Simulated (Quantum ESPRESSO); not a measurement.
# LiCl (Fm-3m): from Born charge to LO-TO splitting

Wanted: the LO mode of LiCl (Fm-3m) from the TO mode and the field response.

Main program and level: Quantum ESPRESSO 7.5; DFT LDA, scalar-relativistic, plane waves, PseudoDojo norm-conserving pseudopotentials.

The database entry behind the starting cell differs from later determinations by our own check (0.1 to 0.3 % short, probably kX units), so it need not match the best structure at ambient conditions.

## 1. Set-up

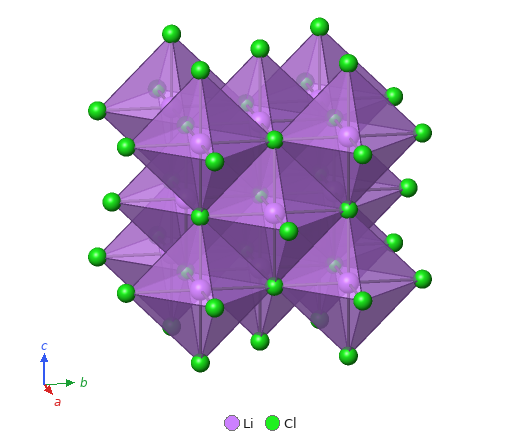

Start, viewed slightly off an axis; lithium purple, chlorine green. This picture shows the conventional cell, with its axes. Some periodic images of atoms are drawn too.

Structure file:

```cif
data_structure
_symmetry_space_group_name_H-M 'Fm-3m'
_symmetry_Int_Tables_number 225
_cell_length_a 4.9646
_cell_length_b 4.9646
_cell_length_c 4.9646
_cell_angle_alpha 90.000
_cell_angle_beta 90.000
_cell_angle_gamma 90.000
_cell_volume 122.37
loop_
_atom_site_label
_atom_site_type_symbol
_atom_site_symmetry_multiplicity
_atom_site_Wyckoff_symbol
_atom_site_fract_x
_atom_site_fract_y
_atom_site_fract_z
_atom_site_occupancy
Li1 Li 4 a 0.00000 0.00000 0.00000 1
Cl1 Cl 4 b 0.50000 0.00000 0.00000 1
```

This is the cell after its relaxation at this level of theory, not the database cell from which that began.

## 2. What the response run gave

A linear-response run on the relaxed cell, with the response to an electric field; only its zone-centre results are used. Cutoff 74 Ry, k mesh 6×6×6.

Output:

```text
[banners, grids, parts of the stress and lines that vanish by symmetry left out]
Program PHONON v.7.5
     Reading xml data from directory:

[...]
Exchange-correlation= PW
                           (   1   4   0   0   0   0   0)
[...]
kinetic-energy cut-off    =      74.0000  Ry
     charge density cut-off    =     296.0000  Ry
     convergence threshold     =      1.0E-18
[...]
Exchange-correlation= PW
                           (   1   4   0   0   0   0   0)
[...]
q = (   0.0000000   0.0000000   0.0000000 )
     49 Sym.Ops. (with q -> -q+G )
     G cutoff =  329.9711  (  17837 G-vectors)     FFT grid: ( 40, 40, 40)
     number of k points=    16
[...]
Mode symmetry, O_h (m-3m)  point group:
[...]
Dielectric constant
[...]
End of electric fields calculation
          Dielectric constant in cartesian axis
          (       3.202009192      -0.000000000      -0.000000000 )
          (      -0.000000000       3.202009192      -0.000000000 )
          (      -0.000000000      -0.000000000       3.202009192 )
          Effective charges (d Force / dE) in cartesian axis without acoustic sum rule applied (asr)
           atom    1  Li    Mean Z*:        1.16623
      Ex  (        1.16623        0.00000        0.00000 )
      Ey  (        0.00000        1.16623        0.00000 )
      Ez  (        0.00000        0.00000        1.16623 )
           atom    2  Cl    Mean Z*:       -1.17360
      Ex  (       -1.17360       -0.00000       -0.00000 )
      Ey  (       -0.00000       -1.17360       -0.00000 )
      Ez  (       -0.00000       -0.00000       -1.17360 )
          Effective charges Sum: Mean:       -0.00738
[...]
Effective charges (d Force / dE) in cartesian axis with asr applied:
           atom    1  Li    Mean Z*:        1.16992
[...]
atom    2  Cl    Mean Z*:       -1.16992
[...]
Representation #   1 modes #   1   2   3
[...]
End of self-consistent calculation
     Convergence has been achieved
     Representation #   2 modes #   4   5   6
[...]
End of self-consistent calculation
     Convergence has been achieved
[...]
Dielectric constant in cartesian axis
          (       3.202009192      -0.000000000      -0.000000000 )
          (      -0.000000000       3.202009192      -0.000000000 )
          (      -0.000000000      -0.000000000       3.202009192 )
          Effective charges (d Force / dE) in cartesian axis without acoustic sum rule applied (asr)
           atom    1  Li    Mean Z*:        1.16623
      Ex  (        1.16623        0.00000        0.00000 )
      Ey  (        0.00000        1.16623        0.00000 )
      Ez  (        0.00000        0.00000        1.16623 )
           atom    2  Cl    Mean Z*:       -1.17360
      Ex  (       -1.17360       -0.00000       -0.00000 )
      Ey  (       -0.00000       -1.17360       -0.00000 )
      Ez  (       -0.00000       -0.00000       -1.17360 )
          Effective charges Sum: Mean:       -0.00738
[...]
Effective charges (d Force / dE) in cartesian axis with asr applied:
           atom    1  Li    Mean Z*:        1.16992
[...]
atom    2  Cl    Mean Z*:       -1.16992
[...]
q = (    0.000000000   0.000000000   0.000000000 )
[...]
freq (    1) =      -0.037855 [THz] =      -1.262703 [cm-1]
     freq (    2) =      -0.037855 [THz] =      -1.262703 [cm-1]
     freq (    3) =      -0.037855 [THz] =      -1.262703 [cm-1]
     freq (    4) =       6.847979 [THz] =     228.423989 [cm-1]
     freq (    5) =       6.847979 [THz] =     228.423989 [cm-1]
     freq (    6) =       6.847979 [THz] =     228.423989 [cm-1]
[...]
Mode symmetry, O_h (m-3m)  point group:
     freq (   1-   3) =         -1.3  [cm-1]   --> T_1u G_15  G_4- I
     freq (   4-   6) =        228.4  [cm-1]   --> T_1u G_15  G_4- I

   JOB DONE.
```

```tsv
quantity	value
cell volume Ω (Å³)	30.592
mass of Li (u)	6.940
mass of Cl (u)	35.450
Born charge of Li, raw (e)	1.166
Born charge of Cl, raw (e)	-1.174
ε∞	3.202
ω(TO) after the sum rule (cm⁻¹)	228.4
```

## 3. The calculation

The charges must sum to zero over the cell; taking off their mean, -0.004 e, leaves Z* = 1.170 e on Li. In the polar mode Li moves against Cl, so the reduced mass is μ = 6.94 × 35.45 / 42.39 = 5.804 u.

A longitudinal wave builds up a field that adds to the restoring force: ω(LO)² = ω(TO)² + 4π Z*² / (μ Ω ε∞), in Hartree atomic units. With μ = 10580 electron masses and Ω = 206.44 bohr³ the second term is 2.4593e-06 Ha², or 118463 cm⁻² (1 Ha = 219474.6 cm⁻¹).

So ω(LO) = √(52176 + 118463) = 413.1 cm⁻¹, and by the Lyddane-Sachs-Teller relation ε₀ = ε∞ (ω(LO)/ω(TO))² = 10.47.

## 4. Check against the program

The analysis program adds the same non-analytic term to the full matrix, here for q along (1 0 0).

Output:

```text
[banner, memory and clock lines left out]
Program DYNMAT v.7.5

     Reading Dynamical Matrix from file g.dyn
     ...Force constants read
     ...epsilon and Z* read

     Polarizability (A^3 units)
     multiply by 0.576700 for Clausius-Mossotti correction
         5.360602   -0.000000   -0.000000
        -0.000000    5.360602   -0.000000
        -0.000000   -0.000000    5.360602

     IR activities are in (D/A)^2/amu units

# mode   [cm-1]    [THz]      IR
    1     -0.00   -0.0000    0.0000
    2     -0.00   -0.0000    0.0000
    3     -0.00   -0.0000    0.0000
    4    228.42    6.8479    5.4408
    5    228.42    6.8479    5.4408
    6    413.09   12.3841    5.4408
```

ε₀ comes from the program's run without a direction of q.

```tsv
quantity	by hand	program
ω(LO) (cm⁻¹)	413.1	413.1
ε₀	10.47	10.47
```

## 5. Outcome

```json
{"TO mode": "228.4 cm⁻¹", "LO mode": "413.1 cm⁻¹", "static dielectric constant": "10.47"}
```

The LO mode of LiCl (Fm-3m) lies at 413 cm⁻¹, 185 cm⁻¹ above the TO mode; the formula meets the program within 0.1 cm⁻¹, as it must for a cubic crystal with one polar mode. ω(LO)² − ω(TO)² goes with Z*²/ε∞: an error of 5 % in ε∞ would move the LO mode by 6.9 cm⁻¹, and semilocal functionals tend to overestimate ε∞. These are harmonic values at zero temperature, at the volume of this functional, for the structure held cubic; stability elsewhere in the zone is no part of this calculation.

Wall times in the study that this comes from, which may hold more runs than are used here (LDA, LiCl, 2 atoms, k-mesh 6×6×6, cutoff 74 Ry), on shared hosts:

| program | run | hardware | runs | wall time |
| --- | --- | --- | --- | --- |
| Quantum ESPRESSO's pw.x | SCF | 4 MPI ranks of Intel Xeon at 2.50GHz (Skylake/Cascade Lake) | 1 | 5.4 s |
| Quantum ESPRESSO's ph.x | phonons by linear response | 4 MPI ranks of Intel Xeon at 2.50GHz (Skylake/Cascade Lake) | 1 | 57 s |
| Quantum ESPRESSO's dynmat.x | zone-centre modes, IR and Raman | 1 thread of Intel Xeon at 2.50GHz (Skylake/Cascade Lake) | 2 | 0.66 to 0.72 s each |

Each time is that of one step. Some steps read the files of earlier runs, which need not all be listed here.

[Host names and launcher messages were left out of these logs when they were recorded.]

[Logs are printed without paths, hosts, clocks, repeated set-up lines and the standing remarks that a program may print on its own settings, such as how far it seeks lower states.]

[Hosts, paths, dates, database ids (printed as entryN), source tags and the programs' standing remarks are cut or masked in the printed files.]
